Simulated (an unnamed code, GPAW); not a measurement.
# MoS3 (model structure): convergence and level of theory in optics

Settings are changed, step by step, from a base run on MoS3 (model structure). The structure is a model built here, which may or may not match a known phase. It was built so: All O replaced by S and W replaced by Mo in the Pm-3m structure of WO3. The cell is first relaxed with the unnamed code.

Program: GPAW 26.7.0. Level of theory: DFT, PBE, plane-wave PAW (GPAW data sets), scalar-relativistic, RPA, optical limit. Results are calculated unless marked as measured.

## 1. The structure

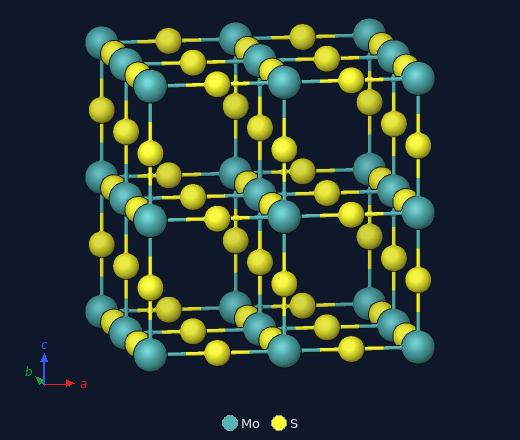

The cell as given, slightly off an axis (molybdenum teal, sulfur yellow). 2×2×2 cells are drawn. Some periodic images of atoms are drawn too.

## 2. Relaxation

Spectra hang on bond lengths, so the cell is first brought to its minimum.

This step: DFT, PBE, plane-wave PAW, default files, scalar-relativistic, relaxation (unnamed code).

Contents of input.yaml:

```yaml
crystal:
  lattice:
    - [4.84339554, 0.0, 0.0]
    - [0.0, 4.84339554, 0.0]
    - [0.0, 0.0, 4.84339554]
  atoms:
    - { symbol: Mo, position: [0.0, 0.0, 0.0] }
    - { symbol: S, position: [0.5, 0.0, 0.0] }
    - { symbol: S, position: [0.0, 0.5, 0.0] }
    - { symbol: S, position: [0.0, 0.0, 0.5] }
kpoints:
  mp_grid: { grid: [5, 5, 5] }
scf:
  occupations: { method: fermi_dirac, width: 0.05 }
hamiltonian:
  xc: pbe
output:
  forces: true
  stress: true
relax:
  f_tol: 0.02
  max_steps: 50
  cell: {}
```

The run is started by

```console
> dft run input.yaml --threads 1 --pin off --max-ram 4096MiB --backend cpu --events-out ev --progress --plain --runs-dir out
```

Numbers of over 12 decimals in the logs are rounded to 6 here.

Output:

```text
Engine: dft, x86_64-unknown-linux-gnu
Pseudopotentials: kind: paw
Pseudopotential: Mo, paw, valence charge 14, recommended cutoff 420 eV (normal), Mo.paw
Pseudopotential: S, paw, valence charge 6, recommended cutoff 420 eV (normal), S.paw
Functional definition: PBE
  parameter kappa = 0.804
  parameter beta = 0.066725
  exchange = pbe_x(kappa = kappa, mu = beta*pi^2/3)
[...]
F+E_penalty+E_count = -7662.13628828 eV   max|allowed force component| = 2.786e-30 eV/Å   (the final SCF, on the basis selected at the relaxed cell)
  cell:  # Å, volume = 102.9087 Å³
    - [4.686163, 0, 0]
    - [0, 4.686163, 0]
    - [0, 0, 4.686163]
  atoms:
    - { symbol: Mo, position: [0, 0, 0] }
    - { symbol: S, position: [0.5, 0, 0] }
    - { symbol: S, position: [0, 0.5, 0] }
    - { symbol: S, position: [0, 0, 0.5] }
[key lines of the parts left out:]
SCF converged after 6 iterations
Free energy (F): -7662.136288 eV
Fermi energy:    5.096784 eV
P = ⅓ Tr σ = -0.0094 GPa (-0.094 kbar)
```

The job ended after 8.9 s (1 thread of Intel Xeon Platinum 8259CL at 2.50GHz (Skylake/Cascade Lake), shared host; peak memory 0.42 GiB).

Step by step:

```
step  energy less that of the first step (eV)  largest force component (eV/Å)  pressure (GPa)  volume (Å³)
   1                                   0.0000                          0.0000           -6.70       113.62
   2                                  -0.2345                          0.0000            1.87       100.76
   3                                  -0.2462                          0.0000           -0.33       103.30
   4                                  -0.2466                          0.0000           -0.01       102.91
  5*                                  -0.2460                          0.0000           -0.01       102.91
```

Relaxation steps marked * repeat the geometry before them on a plane-wave basis chosen anew for their cell, so energy and pressure can jump there.

The run keeps the 48 symmetry operations that it works with, so distortions that break them were not tested.

```
conventional cell, symmetrised  before  after  change
                         a (Å)   4.843  4.686  -3.2 %
                         b (Å)   4.843  4.686  -3.2 %
                         c (Å)   4.843  4.686  -3.2 %
              volume (Å³/atom)   28.40  25.73  -9.4 %
```

The relaxed structure:

```
Mo S
1.0
     4.68616    0.00000    0.00000
     0.00000    4.68616    0.00000
     0.00000    0.00000    4.68616
Mo S
1 3
Direct
  0.00000 0.00000 0.00000
  0.50000 0.00000 0.00000
  0.00000 0.50000 0.00000
  0.00000 0.00000 0.50000
```

The relaxation ends with a pressure of -0.01 GPa.

## 3. Ground state

The self-consistent density comes first; it also tells whether there is a gap, which decides the occupations and the need for a Drude term.

This step: DFT, PBE, plane-wave PAW (GPAW data sets), scalar-relativistic, ground state (GPAW 26.7.0).

Contents of gs.py:

```python
from ase import Atoms
from ase.dft.bandgap import bandgap
from gpaw import GPAW, PW, FermiDirac

atoms = Atoms(['Mo', 'S', 'S', 'S'],
              cell=[[4.686162754200, 0.000000000000, 0.000000000000],
                    [0.000000000000, 4.686162754200, 0.000000000000],
                    [0.000000000000, 0.000000000000, 4.686162754200]],
              scaled_positions=[[0.000000000000, 0.000000000000, 0.000000000000],
                                [0.500000000000, 0.000000000000, 0.000000000000],
                                [0.000000000000, 0.500000000000, 0.000000000000],
                                [0.000000000000, 1.000000000000, 0.500000000000]],
              pbc=[True, True, True])
atoms.calc = GPAW(mode=PW(400), xc='PBE', kpts={'size': (5, 5, 5), 'gamma': True},
                  occupations=FermiDirac(0.05), maxiter=150, txt='gs.txt')
print('energy (eV)', atoms.get_potential_energy())
print('Fermi level (eV)', atoms.calc.get_fermi_level())
print('valence electrons', atoms.calc.get_number_of_electrons())
print('gap (eV)', bandgap(atoms.calc, output=None)[0])
print('direct gap (eV)', bandgap(atoms.calc, direct=True, output=None)[0])
atoms.calc.write('gs.gpw')
```

The run is started by

```console
> OMP_NUM_THREADS=1 python gs.py
```

Output:

```text
__  _  _
 | _ |_)|_||  |
 |__||  | ||/\| - 26.7.0

Versions:
  Python: 3.12.14
  ASE:    3.29.0
  Numpy:  2.5.5
  Scipy:  1.18.1
  Libxc:  7.0.0

Input parameters:
  mode=PW(ecut=400.0),
  kpts=MonkhorstPack(size=(5, 5, 5), gamma=True),
  maxiter=150,
  occupations=Occupations(name='fermi-dirac', width=0.05, fixmagmom=False),
  xc=XC(name='PBE')

Diagonalizing LCAO Hamiltonian
Converting LCAO to pw mode
[...]
| band index |      eig [eV] | occ [0-2] |
|          0 |       -58.801 |     2.000 |
|        ... |               |           |
|         11 |         1.748 |     2.000 |
|         12 |         1.748 |     2.000 |
[...]
|         22 |        10.331 |     0.000 |
|         23 |        10.946 |     0.000 |

No gap
No difference between direct/indirect transitions

--- standard output ---
energy (eV) -23.381285
Fermi level (eV) 3.543865
valence electrons 32.0
gap (eV) 0.0
direct gap (eV) 0.0
[key lines of the parts left out:]
Converged in 11 steps
Free energy:     -23.413746
dipole moment: (-47.692854, -47.692854, -47.692854)  # |e|*Ang
```

Numbers from this step:

```
energy       : -23.38 eV
Fermi energy : 3.544 eV
electrons    : 32
```

There are states at the Fermi level within the smearing, so the occupations stay smeared and the carriers get a Drude term.

## 4. Bands for the response

At the fixed density, many empty bands are solved on the mesh of the response, since the spectrum sums over them.

This step: DFT, PBE, plane-wave PAW (GPAW data sets), scalar-relativistic, bands at fixed density (GPAW 26.7.0).

Contents of nscf.py:

```python
from ase.dft.bandgap import bandgap
from gpaw import GPAW, FermiDirac

calc = GPAW('gs.gpw').fixed_density(kpts={'size': (8, 8, 8), 'gamma': True}, nbands=71, convergence={'bands': 65},
                                    occupations=FermiDirac(0.05), txt='nscf.txt')
print('gap (eV)', bandgap(calc, output=None)[0])
print('direct gap (eV)', bandgap(calc, direct=True, output=None)[0])
print('top band over the Fermi level (eV)', min(calc.get_eigenvalues(kpt=k)[64] for k in range(len(calc.get_ibz_k_points()))) - calc.get_fermi_level())
calc.write('full.gpw', mode='all')
```

The run is started by

```console
> OMP_NUM_THREADS=1 python nscf.py
```

Output:

```text
Diagonalizing LCAO Hamiltonian
Converting LCAO to pw mode
convergence criteria:
- Maximum integral of absolute [eigenst]ate change: 4e-08 eV^2 / valence electron
maximum number of iterations: 150

SCF iterations
|iter     |      energy | eigst |  dens |
|iter:   1||             | +3.50 |       |
|iter:   2||             | +2.33 |       |
|iter:   3||             | +1.25 |       |
[...]
|iter:  21||             | -6.96 |       |
|iter:  22||             | -7.27 |       |
|iter:  23||             | -7.57c|       |
SCF steps: 23
  __  _  _
 | _ |_)|_||  |
 |__||  | ||/\| - 26.7.0

Versions:
  Python: 3.12.14
  ASE:    3.29.0
  Numpy:  2.5.5
  Scipy:  1.18.1
  Libxc:  7.0.0

Input parameters:
  mode=PW(ecut=400.0),
  convergence={'bands': 65},
  gpts=array([24, 24, 24]),
  kpts=MonkhorstPack(size=(8, 8, 8), gamma=True),
  maxiter=150,
  nbands=71,
  occupations=Occupations(name='fermi-dirac', width=0.05, fixmagmom=False),
  parallel={},
  xc=XC(name='PBE')

--- standard output ---
gap (eV) 0.0
direct gap (eV) 0.0
top band over the Fermi level (eV) 28.518860
```

## 5. Dielectric function, RPA

Transitions between filled and empty bands, summed over the zone, give the optical response, so mesh, band count and broadening shape it.

The induced potential is part of this response.

This step: DFT, PBE, plane-wave PAW (GPAW data sets), scalar-relativistic, RPA, optical limit (GPAW 26.7.0).

Contents of df.py:

```python
from gpaw.response.df import DielectricFunction

df = DielectricFunction('full.gpw', frequencies={'type': 'nonlinear', 'domega0': 0.03, 'omega2': 8},
                        ecut=30,
                        eta=0.05,
                        nbands=65,
                        rate=0.03,
                        txt='df.txt')
for direction in ['x']:
    df.get_dielectric_function(xc='RPA', direction=direction, filename=f'df_{direction}.csv')
```

The run is started by

```console
> OMP_NUM_THREADS=1 python df.py
```

Output:

```text
Using integrator: PointIntegrator
NonLinearFrequencyDescriptor(from 0.000 to 93.938 eV, 535 points)
Nonperiodic BCs:  [False False False]
Using integrator: PointIntegrator
NonLinearFrequencyDescriptor(from 0.000 to 93.938 eV, 535 points)
Nonperiodic BCs:  [False False False]
Using integrator: PointIntegrator

Calculating chi0 body with:
    Ground state adapter containing:
    Number of spins: 1
    Number of kpoints: 512
    Number of irreducible kpoints: 35
    Number of completely occupied states: 13
    Number of partially occupied states: 21

[...]
Integral kind: spectral function wings

Calculating drude chi0 with:
    Number of frequency points:535
    Plasma frequency decay rate: 0.03 eV

    Ground state adapter containing:
    Number of spins: 1
    Number of kpoints: 512
    Number of irreducible kpoints: 35
    Number of completely occupied states: 13
    Number of partially occupied states: 21

Symmetries of q_c:
    Direct symmetries (Uq -> q): 48
    Indirect symmetries (TUq -> q): 0
In total 48 allowed symmetries.

35 groups of equivalent kpoints. 93.1640625% reduction.

Integral kind: intraband
Plasma frequency:
[[3.+0.j 0.+0.j 0.+0.j]
 [0.+0.j 3.+0.j 0.+0.j]
 [0.+0.j 0.+0.j 3.+0.j]]
```

Numbers from this step:

* centre of weight of the strongest loss peak in the window: 21.52 eV

The Im ε, E ∥ x has structure finer than the step of the table below, so its rows give means over 2 eV, whole bins alone (the curve runs from 0.305 to 25.0 eV). Peaks (eV: height): 0.7: 23.2, 1.2: 69.5.

Sum at mesh points, not converged in k. Table of Im ε, E ∥ x by photon energy; means over each step:

```
photon energy (eV)  Im ε, E ∥ x
                 2         14.8
                 4         4.72
                 6         2.35
                 8         1.74
                10         2.20
                12         1.31
                14         1.11
                16         1.12
                18        0.887
                20        0.706
                22        0.450
```

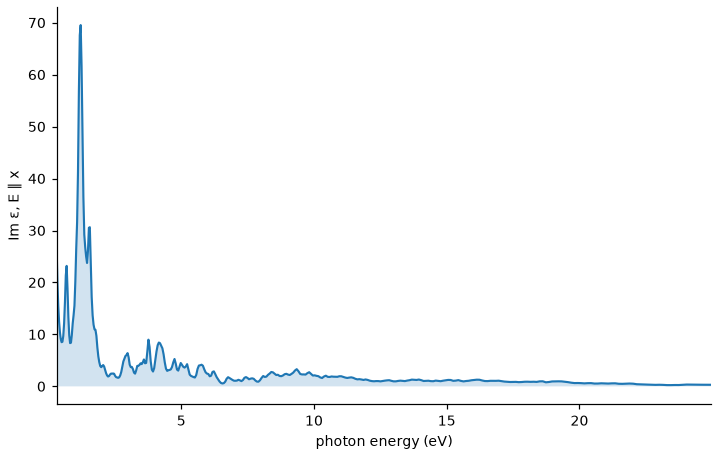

Im ε, E ∥ x against photon energy.

## 6. Fewer bands

Transitions reach only as high as the empty bands summed, and the bands left out also lower the static response.

Edit df.py of step 5 so:

```diff
@@ -5,3 +5,3 @@
                         eta=0.05,
-                        nbands=65,
+                        nbands=32,
                         rate=0.03,
```

The run is started by

```console
> OMP_NUM_THREADS=1 python df.py
```

Output:

```text
Using integrator: PointIntegrator
NonLinearFrequencyDescriptor(from 0.000 to 75.754 eV, 514 points)
Nonperiodic BCs:  [False False False]
Using integrator: PointIntegrator
NonLinearFrequencyDescriptor(from 0.000 to 75.754 eV, 514 points)
Nonperiodic BCs:  [False False False]
Using integrator: PointIntegrator

Calculating chi0 body with:
    Ground state adapter containing:
    Number of spins: 1
    Number of kpoints: 512
    Number of irreducible kpoints: 35
    Number of completely occupied states: 13
    Number of partially occupied states: 21

[...]
Integral kind: spectral function wings

Calculating drude chi0 with:
    Number of frequency points:514
    Plasma frequency decay rate: 0.03 eV

    Ground state adapter containing:
    Number of spins: 1
    Number of kpoints: 512
    Number of irreducible kpoints: 35
    Number of completely occupied states: 13
    Number of partially occupied states: 21

Symmetries of q_c:
    Direct symmetries (Uq -> q): 48
    Indirect symmetries (TUq -> q): 0
In total 48 allowed symmetries.

35 groups of equivalent kpoints. 93.1640625% reduction.

Integral kind: intraband
Plasma frequency:
[[3.+0.j 0.+0.j 0.+0.j]
 [0.+0.j 3.+0.j 0.+0.j]
 [0.+0.j 0.+0.j 3.+0.j]]
```

Numbers from this step:

```
centre of weight of the strongest loss peak in the window : 6.588 eV
```

The runs together. Im ε against photon energy; read off at these points:

```
photon energy (eV)  base run  fewer bands
               0.7      20.9         20.9
               1.2      68.9         68.3
               1.6      22.2         22.5
               2.0      3.79         3.80
               4.0      4.21         4.15
               6.0      2.41         2.43
               8.0      1.44         1.41
              10.0      2.11         2.12
              12.0      1.27            -
              14.0      1.25            -
              16.0      1.21            -
              18.0     0.894            -
              20.0     0.635            -
              22.0     0.521            -
              24.0     0.335            -
```

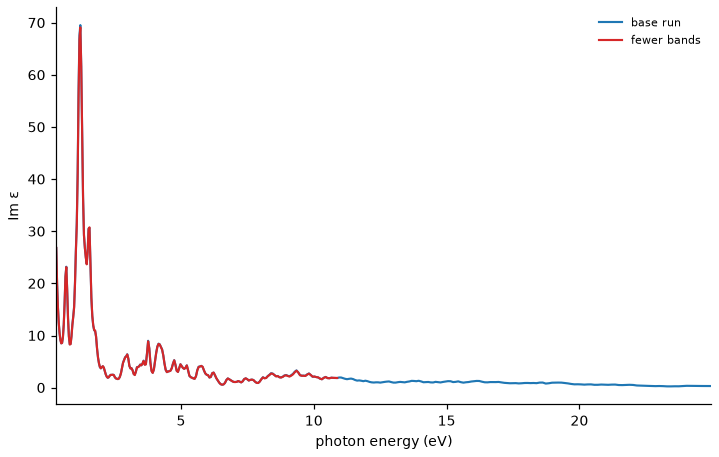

Im ε, plotted against photon energy.

The most distinct maxima of the Im ε (base run) lie at 0.68 and 1.21 eV, the highest at 1.21 eV.

## 7. Another setting tried

In this try the input is made faulty on purpose, to show what that does.

Edit df.py of step 6 so:

```diff
@@ -5,4 +5,5 @@
                         eta=0.05,
-                        nbands=32,
+                        nbands=65,
                         rate=0.03,
+                        intraband=False,
                         txt='df.txt')
```

The run is started by

```console
> OMP_NUM_THREADS=1 python df.py
```

Output:

```text
Using integrator: PointIntegrator
NonLinearFrequencyDescriptor(from 0.000 to 93.938 eV, 535 points)
Nonperiodic BCs:  [False False False]
Using integrator: PointIntegrator
NonLinearFrequencyDescriptor(from 0.000 to 93.938 eV, 535 points)
Nonperiodic BCs:  [False False False]

Calculating chi0 body with:
    Ground state adapter containing:
    Number of spins: 1
    Number of kpoints: 512
    Number of irreducible kpoints: 35
    Number of completely occupied states: 13
    Number of partially occupied states: 21

    Linear response parametrization:
    q_c: [0.0, 0.0, 0.0]
    Number of frequency points: 535
    Planewave cutoff: 30.0
    Number of bands: 65
    Number of planewaves: 33
    Broadening (eta): 0.05

Integrating chi0 body.

Symmetries of q_c:
    Direct symmetries (Uq -> q): 48
    Indirect symmetries (TUq -> q): 0
In total 48 allowed symmetries.

35 groups of equivalent kpoints. 93.1640625% reduction.

Integral kind: spectral function

Calculating chi0 optical extensions with:
    Ground state adapter containing:
    Number of spins: 1
    Number of kpoints: 512
    Number of irreducible kpoints: 35
    Number of completely occupied states: 13
    Number of partially occupied states: 21

    Linear response parametrization:
    Number of frequency points: 535
    Planewave cutoff: 30.0
    Number of bands: 65
    Number of planewaves: 33
    Broadening (eta): 0.05
Integrating chi0 head and wings.

Symmetries of q_c:
    Direct symmetries (Uq -> q): 48
    Indirect symmetries (TUq -> q): 0
In total 48 allowed symmetries.

35 groups of equivalent kpoints. 93.1640625% reduction.

Integral kind: spectral function wings
```

The run finished. A setting was moved off its sound value on purpose, so it serves as a test and not as the result.

The fault put into the input: the carriers' term left out of a metal.

The cure is to go back to the base run's input.

The centre of weight of the strongest loss peak stays at 21.5 eV.

The Im ε has structure finer than the step of the table below, so its rows give means over 1 eV, whole bins alone (the curve runs from 0.305 to 25.0 eV). Peaks (eV: height): sound run 0.7: 23.2, 1.2: 69.5; this run 0.7: 21.5, 1.2: 69.2.

The runs together. Im ε against photon energy; means over each step:

```
photon energy (eV)  sound run  this run
                 1       26.6      25.6
                 2       7.96      7.88
                 3       3.69      3.67
                 4       5.63      5.62
                 5       3.45      3.44
                 6       2.59      2.58
                 7       1.24      1.23
                 8       1.74      1.73
                 9       2.44      2.43
                10       2.14      2.14
                11       1.80      1.80
                12       1.20      1.20
                13       1.06      1.06
                14       1.16      1.16
                15       1.12      1.12
                16       1.13      1.13
                17      0.985     0.985
                18      0.871     0.871
                19      0.920     0.920
                20      0.657     0.657
                21      0.563     0.563
                22      0.462     0.462
                23      0.293     0.293
                24      0.300     0.300
```

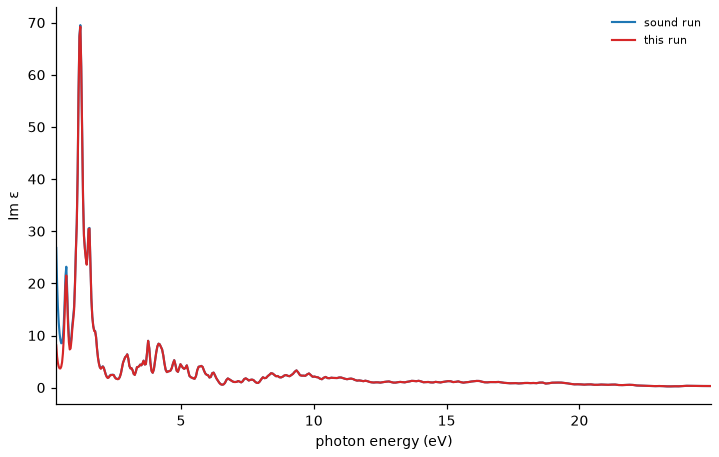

Im ε, plotted against photon energy.

(Part 1 of 2 ends here.)

[Machine, clock and banner lines and Python warnings are left out of the logs.]

[Logs are printed without paths, hosts, clocks, repeated set-up lines and the standing remarks that a program may print on its own settings, such as how far it seeks lower states.]

[Hosts, paths, dates, database ids (printed as entryN), source tags and the programs' standing remarks are cut or masked in the printed files.]
